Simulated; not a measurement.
# λ, α²F and ρ(T) of YbP (Fm-3m)

Question: is the lattice of YbP (Fm-3m) stable, and if so, what are its coupling constant and resistivity?

Program: an electronic-structure code. Level of theory: DFT PBEsol, scalar-relativistic, plane waves, PAW. Results are calculated unless marked as measured.

**What experiment says.**

For YbP (stoichiometric single crystal, nuclear part subtracted), “Thermal Properties of Heavy Fermion Compound YbP” (2001, arxiv:cond-mat/0107085) gives, by adiabatic heat pulse calorimetry: Sommerfeld coefficient γ (electronic specific heat coefficient in the antiferromagnetic state) 120 mJ/(mol K²).

Report form: the programs' logs are mostly left out.

### 1. Starting point

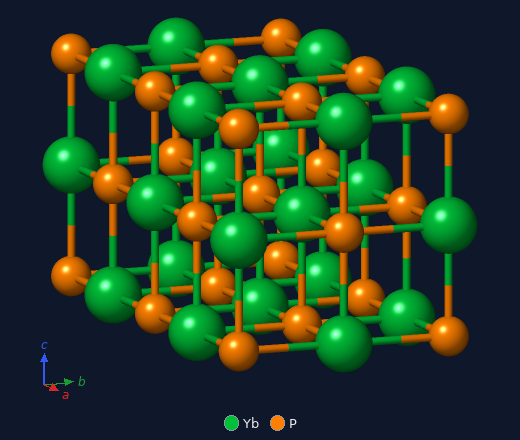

The cell as given, slightly off an axis (ytterbium green, phosphorus orange). 2×1×1 cells are drawn. This picture shows the conventional cell, with its axes. Some periodic images of atoms are drawn too.

### 2. Relaxation

Lattice constant and positions set the bands and the force constants, so the cell is relaxed first.

The input, input.yaml:

```yaml
crystal:
  lattice:
    - [0.0, 2.77575, 2.77575]
    - [2.77575, 0.0, 2.77575]
    - [2.77575, 2.77575, 0.0]
  atoms:
    - { symbol: Yb, position: [0.5, 0.5, 0.5] }
    - { symbol: P, position: [0.0, 0.0, 0.0] }
kpoints:
  mp_grid: { grid: [10, 10, 10] }
hamiltonian:
  xc: pbesol
scf:
  occupations: { method: gaussian, width: 0.1 }
output:
  forces: true
  stress: true
  eigenvalues: true
relax:
  adjacent_minimum: "off"
  f_tol: 0.005
  max_steps: 80
  cell: { stress_tol: 0.05 }
```

Started as:

```
> dft run input.yaml --threads 4 --pin off --max-ram 10240MiB --backend cpu --events-out ev --progress --plain --runs-dir out
```

The job ended after 3.6 s (4 threads of Arm Neoverse V1, shared host; peak memory 0.37 GiB).

The steps of the relaxation:

| step | energy less that of the first step (eV) | largest force component (eV/Å) | pressure (GPa) | volume (Å³) |
| --- | --- | --- | --- | --- |
| 1 | 0.0000 | 0.0000 | -1.38 | 42.77 |
| 2 | -0.0023 | 0.0000 | 0.93 | 41.43 |
| 3 | -0.0037 | 0.0000 | -0.03 | 41.96 |
| 4* | -0.0036 | 0.0000 | -0.03 | 41.96 |

Relaxation steps marked * repeat the geometry before them on a plane-wave basis chosen anew for their cell, so energy and pressure can jump there.

Forces are held to the 48 operations that the run works with; a distortion that breaks them can't arise in this run.

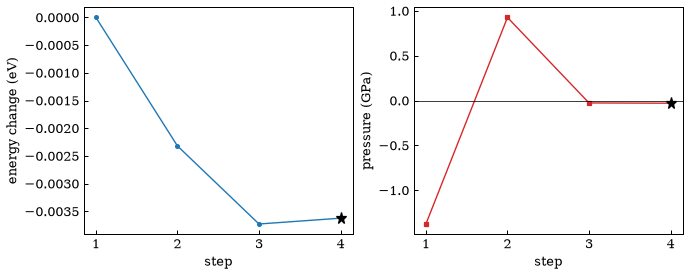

Energy and pressure along the relaxation. Stars mark steps on a basis chosen anew.

| conventional cell, symmetrised | before | after | change |
| --- | --- | --- | --- |
| a (Å) | 5.551 | 5.516 | -0.6 % |
| b (Å) | 5.551 | 5.516 | -0.6 % |
| c (Å) | 5.551 | 5.516 | -0.6 % |
| volume (Å³/atom) | 21.39 | 20.98 | -1.9 % |

Final coordinates:

```
Yb P
1.0
     0.00000    2.75801    2.75801
     2.75801    0.00000    2.75801
     2.75801    2.75801    0.00000
Yb P
1 1
Direct
  0.50000 0.50000 0.50000
  0.00000 0.00000 0.00000
```

Numbers from this step:

| Quantity | Value |
| --- | --- |
| pressure | -0.02871 GPa |
| volume per atom | 20.98 Å³ |
| metallic on mesh | yes |
| gap on the k-mesh | 0 eV |

The largest force is now zero by symmetry and the largest stress component 0.029 GPa, small enough for phonons.

### 3. Phonons by linear response: q 2×2×2, k 6×6×6

Couplings are defined for a stable lattice alone, so phonons come first.

The input, input.yaml:

```yaml
crystal:
  lattice:
    - [0.0, 2.7580056337, 2.7580056337]
    - [2.7580056337, 0.0, 2.7580056337]
    - [2.7580056337, 2.7580056337, 0.0]
  atoms:
    - { symbol: Yb, position: [0.5, 0.5, 0.5] }
    - { symbol: P, position: [0.0, 0.0, 0.0] }
kpoints:
  mp_grid: { grid: [6, 6, 6] }
hamiltonian:
  xc: pbesol
scf:
  occupations: { method: methfessel_paxton, width: 0.2 }
output:
  eigenvalues: true
phonons:
  method: dfpt
  qmesh: [2, 2, 2]
  temperatures: { t_max: 1000, t_step: 50 }
  qpath:
    path:
      - [[0.0, 0.0, 0.0], [0.5, 0.0, 0.5], [0.625, 0.25, 0.625]]
      - [[0.375, 0.375, 0.75], [0.0, 0.0, 0.0], [0.5, 0.5, 0.5], [0.5, 0.25, 0.75], [0.5, 0.0, 0.5]]
    npoints: 10
```

Wall time 12 s (4 threads); peak memory 0.48 GiB; 42 s of CPU time.

This step gave:

```
zero point energy                                                              : 0.06410 eV/cell
share of imaginary modes in the plain interpolation between solved wavevectors : 0
highest frequency, solved or plainly interpolated                              : 271 cm⁻¹
Debye temperature (second moment)                                              : 352 K
```

Solved on the 2×2×2 mesh alone; all other wavevectors are interpolated. Phonon branches along the path, in cm⁻¹:

| point | branch 1 | branch 2 | branch 3 | branch 4 | branch 5 | branch 6 |
| --- | --- | --- | --- | --- | --- | --- |
| Γ | 0 | 0 | 0 | 253 | 253 | 253 |
| X | 77 | 77 | 107 | 257 | 257 | 271 |
| U | 93 | 100 | 104 | 248 | 253 | 265 |
| jump to K | 93 | 100 | 104 | 248 | 253 | 265 |
| Γ | 0 | 0 | 0 | 253 | 253 | 253 |
| L | 106 | 106 | 133 | 233 | 233 | 251 |
| W | 94 | 94 | 113 | 241 | 262 | 262 |
| X | 77 | 77 | 107 | 257 | 257 | 271 |

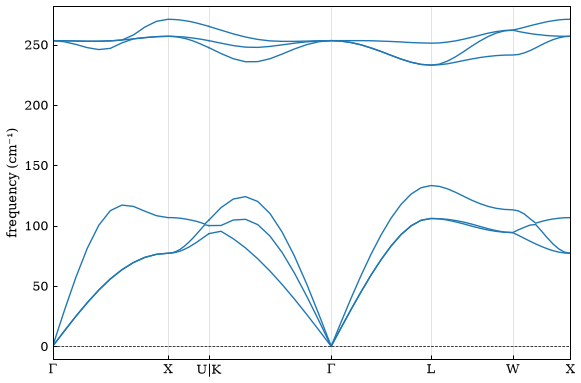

Phonon branches along the path.

Lowest modes at the softest wavevector of the mesh. Modes at q = (0.500, 0.000, 0.500), with each element's share of the kinetic energy:

| mode | frequency (cm⁻¹) | Yb % | P % |
| --- | --- | --- | --- |
| 1 | 77.1 | 89 | 11 |
| 2 | 77.1 | 89 | 11 |
| 3 | 106.6 | 93 | 7 |
| 4 | 256.9 | 11 | 89 |
| 5 | 256.9 | 11 | 89 |
| 6 | 271.0 | 7 | 93 |

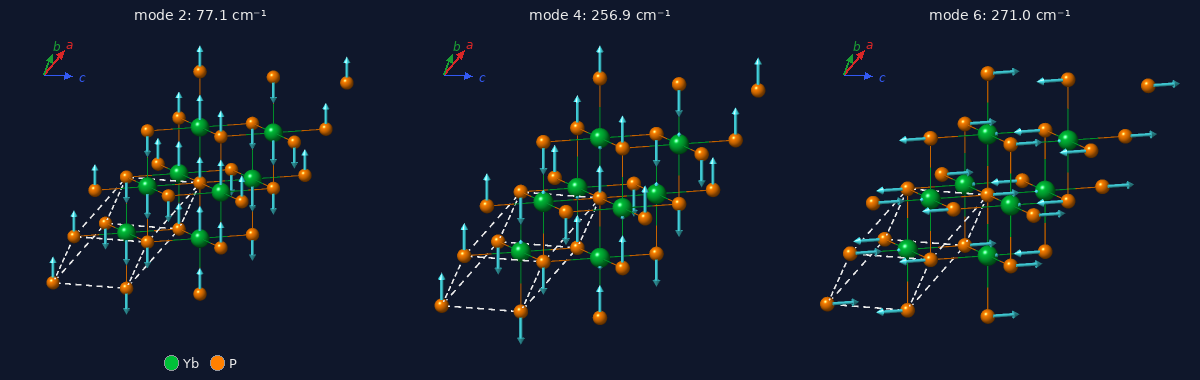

Displacement patterns of modes 2, 4 and 6 at q = (0.500, 0.000, 0.500); arrows are exaggerated. Bonds to atoms that aren't drawn are left out. 2×2×2 cells are drawn. The axes are those of the cell as run, not the conventional ones. Some periodic images of atoms are drawn too.

Among the solved wavevectors the lowest mode, translations apart, is 77.1 cm⁻¹, so these are real on this k mesh.

### 4. Electron–phonon run: q 2×2×2, k 6×6×6, scattering 8×8×8

The cheapest meshes give a first estimate and the cost of a run.

input.yaml, as its differences from that of step 3:

```diff
@@ -25 +25,6 @@
     npoints: 10
+  electrical_resistivity:
+    mesh: [8, 8, 8]
+    temperatures: [20.0, 50.0, 80.0, 100.0, 150.0, 200.0, 273.0, 300.0, 400.0, 500.0, 600.0, 800.0]
+  superconductivity: { mesh: [8, 8, 8], eliashberg_equations: false }
+  electron_occupations: "off"
```

Wall time 51 s (4 threads); peak memory 0.71 GiB.

Numbers from this step:

```yaml
resistivity_at_300_k: 9.872 μΩ cm
coupling_constant_lambda: 0.1093
density_of_states_at_the_fermi_level: 1.613 states/eV a spin and cell
log_mean_phonon_energy_omega_log: 19.77 meV
transport_coupling_constant_lambda_tr: 0.1425, 0.1425, 0.1425 (xx, yy, zz)
drude_plasma_energy: 3.761, 3.761, 3.761 eV (xx, yy, zz)
resistivity_times_mean_free_path: 10.05, 10.05, 10.05 × 10⁻¹⁶ Ω m² (xx, yy, zz)
second_moment_phonon_energy_omega: 24.60 meV
coupling_lambda_by_branch: 0.0175, 0.0147, 0.0142, 0.0258, 0.0203, 0.0168 (branches by rank of frequency)
```

Some points of the scattering mesh along the symmetry lines, up to three branches each (those of largest λ), at most 39 rows; the frequencies are those of the scattering step, which can differ from the solved and plainly interpolated ones; single rows converge slowly. Mode couplings:

| q1 | q2 | q3 | branch | ħω (meV) | λ_q | half width (meV) |
| --- | --- | --- | --- | --- | --- | --- |
| 0.25 | 0 | 0.25 | 1 | 6.92 | 0.0309 | 0.00748 |
| 0.25 | 0 | 0.25 | 2 | 6.92 | 0.0309 | 0.00748 |
| 0.25 | 0 | 0.25 | 4 | 30.62 | 0.0492 | 0.234 |
| 0.5 | 0 | 0.5 | 1 | 9.55 | 0.0329 | 0.0152 |
| 0.5 | 0 | 0.5 | 2 | 9.55 | 0.0329 | 0.0152 |
| 0.5 | 0 | 0.5 | 4 | 31.85 | 0.0204 | 0.105 |
| 0.375 | 0.375 | 0.75 | 2 | 12.4 | 0.0201 | 0.0156 |
| 0.375 | 0.375 | 0.75 | 3 | 12.96 | 0.0296 | 0.0252 |
| 0.375 | 0.375 | 0.75 | 5 | 31.4 | 0.0282 | 0.141 |
| 0.125 | 0.125 | 0.25 | 1 | 5.35 | 0.0424 | 0.00615 |
| 0.125 | 0.125 | 0.25 | 4 | 30.37 | 0.0276 | 0.129 |
| 0.125 | 0.125 | 0.25 | 5 | 31.09 | 0.0344 | 0.168 |
| 0.25 | 0.25 | 0.25 | 4 | 30.29 | 0.0201 | 0.0935 |
| 0.25 | 0.25 | 0.25 | 5 | 30.29 | 0.0201 | 0.0935 |
| 0.25 | 0.25 | 0.25 | 6 | 31.36 | 0.0264 | 0.132 |
| 0.5 | 0.5 | 0.5 | 4 | 28.88 | 0.0144 | 0.0607 |
| 0.5 | 0.5 | 0.5 | 5 | 28.88 | 0.0144 | 0.0607 |
| 0.5 | 0.5 | 0.5 | 6 | 31.15 | 0.029 | 0.142 |
| 0.5 | 0.25 | 0.75 | 1 | 11.69 | 0.0253 | 0.0175 |
| 0.5 | 0.25 | 0.75 | 3 | 14.02 | 0.0305 | 0.0304 |
| 0.5 | 0.25 | 0.75 | 4 | 29.93 | 0.0467 | 0.212 |
| 0.5 | 0 | 0.5 | 1 | 9.55 | 0.0329 | 0.0152 |
| 0.5 | 0 | 0.5 | 2 | 9.55 | 0.0329 | 0.0152 |
| 0.5 | 0 | 0.5 | 4 | 31.85 | 0.0204 | 0.105 |

Some states were left unconverged by the eigensolver. By its own test the run is not converged in the mesh. λ = 0.109 and 9.87 μΩ cm at 300 K. The run's own test puts 66 % between its two finest meshes on the component of the resistivity at 300 K that moves most, so it is not converged.

### 5. Electron–phonon run: q 2×2×2, k 8×8×8, scattering 12×12×12

The next rung changes the k mesh of the density and its response; the scattering mesh, which samples the Fermi surface.

input.yaml, the sections that differ from step 4:

```yaml
kpoints:
  mp_grid: { grid: [8, 8, 8] }
phonons:
  method: dfpt
  qmesh: [2, 2, 2]
  temperatures: { t_max: 1000, t_step: 50 }
  qpath:
    path:
      - [[0.0, 0.0, 0.0], [0.5, 0.0, 0.5], [0.625, 0.25, 0.625]]
      - [[0.375, 0.375, 0.75], [0.0, 0.0, 0.0], [0.5, 0.5, 0.5], [0.5, 0.25, 0.75], [0.5, 0.0, 0.5]]
    npoints: 10
  electrical_resistivity:
    mesh: [12, 12, 12]
    temperatures: [20.0, 50.0, 80.0, 100.0, 150.0, 200.0, 273.0, 300.0, 400.0, 500.0, 600.0, 800.0]
  superconductivity: { mesh: [12, 12, 12] }
# crystal, hamiltonian, scf, output: as in step 4
```

The job ended after 1.9 min (4 threads; peak memory 1.9 GiB; 6.7 min of CPU time).

Numbers from this step:

```
zero point energy                                 : 0.06370 eV/cell
highest frequency, solved or plainly interpolated : 268.8 cm⁻¹
Debye temperature (second moment)                 : 350 K
resistivity at 300 K                              : 9.647 μΩ cm
coupling constant λ                               : 0.1447
density of states at the Fermi level              : 1.61 states/eV a spin and cell
log mean phonon energy ħω_log                     : 20.28 meV
transport coupling constant λ_tr                  : 0.1713, 0.1713, 0.1713 (xx, yy, zz)
Drude plasma energy                               : 4.22, 4.22, 4.22 eV (xx, yy, zz)
resistivity times mean free path                  : 8.605, 8.605, 8.605 × 10⁻¹⁶ Ω m² (xx, yy, zz)
second-moment phonon energy ħω₂                   : 24.98 meV
coupling λ by branch                              : 0.0216, 0.0184, 0.0165, 0.038, 0.0281, 0.0221 (branches by rank of frequency)
```

Some states were left unconverged by the eigensolver. By its own test the run is not converged in the mesh. λ = 0.145 and 9.65 μΩ cm at 300 K, against 0.109 and 9.87 in the run with q 2×2×2, k 6×6×6, scattering 8×8×8 (+32.4 % and -2.3 %). N(E_F) moves by -0.2 % and the coupling-weighted phonon energy by +1.5 %; λ goes as N/ω², which would give -3.2 % if the matrix elements stayed. The run's own test puts 18 % between its two finest meshes on the component of the resistivity at 300 K that moves most, more than that change. By the run's own test λ moves by 20 % between its two finest scattering meshes.

### 6. Resistivity: q 3×3×3, k 9×9×9, scattering 12×12×12

The next rung changes the q mesh, which sets the reach of the force constants and couplings; the k mesh of the density and its response.

input.yaml, as its differences from that of step 5:

```diff
@@ -9,3 +9,3 @@
 kpoints:
-  mp_grid: { grid: [8, 8, 8] }
+  mp_grid: { grid: [9, 9, 9] }
 hamiltonian:
@@ -18,3 +18,3 @@
   method: dfpt
-  qmesh: [2, 2, 2]
+  qmesh: [3, 3, 3]
   temperatures: { t_max: 1000, t_step: 50 }
```

The job ended after 3.9 min (4 threads; peak memory 3 GiB; 15 min of CPU time).

This step gave:

- zero point energy: 0.06334 eV/cell
- highest frequency, solved or plainly interpolated: 269.9 cm⁻¹
- Debye temperature (second moment): 348 K
- resistivity at 300 K: 9.587 μΩ cm
- coupling constant λ: 0.1446
- log mean phonon energy ħω_log: 20.32 meV
- transport coupling constant λ_tr: 0.1708, 0.1708, 0.1708 (xx, yy, zz)
- second-moment phonon energy ħω₂: 24.91 meV
- coupling λ by branch: 0.0218, 0.018, 0.0151, 0.0395, 0.0287, 0.0216 (branches by rank of frequency)

Some states were left unconverged by the eigensolver. By its own test the run is not converged in the mesh. λ = 0.145 and 9.59 μΩ cm at 300 K, against 0.145 and 9.65 in the run with q 2×2×2, k 8×8×8, scattering 12×12×12 (-0.1 % and -0.6 %). By the run's own test λ moves by 20 % between its two finest scattering meshes.

### 7. Coupling and resistivity: q 4×4×4, k 12×12×12, scattering 16×16×16

The next rung changes the q mesh, which sets the reach of the force constants and couplings; the k mesh of the density and its response; the scattering mesh, which samples the Fermi surface.

input.yaml, the sections that differ from step 6:

```yaml
kpoints:
  mp_grid: { grid: [12, 12, 12] }
phonons:
  method: dfpt
  qmesh: [4, 4, 4]
  temperatures: { t_max: 1000, t_step: 50 }
  qpath:
    path:
      - [[0.0, 0.0, 0.0], [0.5, 0.0, 0.5], [0.625, 0.25, 0.625]]
      - [[0.375, 0.375, 0.75], [0.0, 0.0, 0.0], [0.5, 0.5, 0.5], [0.5, 0.25, 0.75], [0.5, 0.0, 0.5]]
    npoints: 10
  electrical_resistivity:
    mesh: [16, 16, 16]
    temperatures: [20.0, 50.0, 80.0, 100.0, 150.0, 200.0, 273.0, 300.0, 400.0, 500.0, 600.0, 800.0]
  superconductivity: { mesh: [16, 16, 16] }
# crystal, hamiltonian, scf, output: as in step 6
```

Run time: 16 min. Hardware: 4 threads; peak memory 6.6 GiB; 63 min of CPU time.

This step gave:

```yaml
zero_point_energy: 0.06319 eV/cell
highest_frequency_solved_or_plainly_interpolated: 269 cm⁻¹
debye_temperature_second_moment: 347 K
resistivity_at_300_k: 9.549 μΩ cm
coupling_constant_lambda: 0.1499
density_of_states_at_the_fermi_level: 1.607 states/eV a spin and cell
log_mean_phonon_energy_omega_log: 19.9 meV
transport_coupling_constant_lambda_tr: 0.1763, 0.1763, 0.1763 (xx, yy, zz)
drude_plasma_energy: 4.249, 4.249, 4.249 eV (xx, yy, zz)
resistivity_times_mean_free_path: 8.49, 8.49, 8.49 × 10⁻¹⁶ Ω m² (xx, yy, zz)
second_moment_phonon_energy_omega: 24.74 meV
coupling_lambda_by_branch: 0.0232, 0.0186, 0.015, 0.0424, 0.029, 0.0217 (branches by rank of frequency)
```

Some states were left unconverged by the eigensolver. By its own test the run is not converged in the mesh. λ = 0.150 and 9.55 μΩ cm at 300 K, against 0.145 and 9.59 in the run with q 3×3×3, k 9×9×9, scattering 12×12×12 (+3.7 % and -0.4 %). By the run's own test λ moves by 24 % between its two finest scattering meshes.

[end of part 1 of 2]

[Logs are printed without paths, hosts, clocks, repeated set-up lines and the standing remarks that a program may print on its own settings, such as how far it seeks lower states.]

[Hosts, paths, dates, database ids (printed as entryN), source tags and the programs' standing remarks are cut or masked in the printed files.]
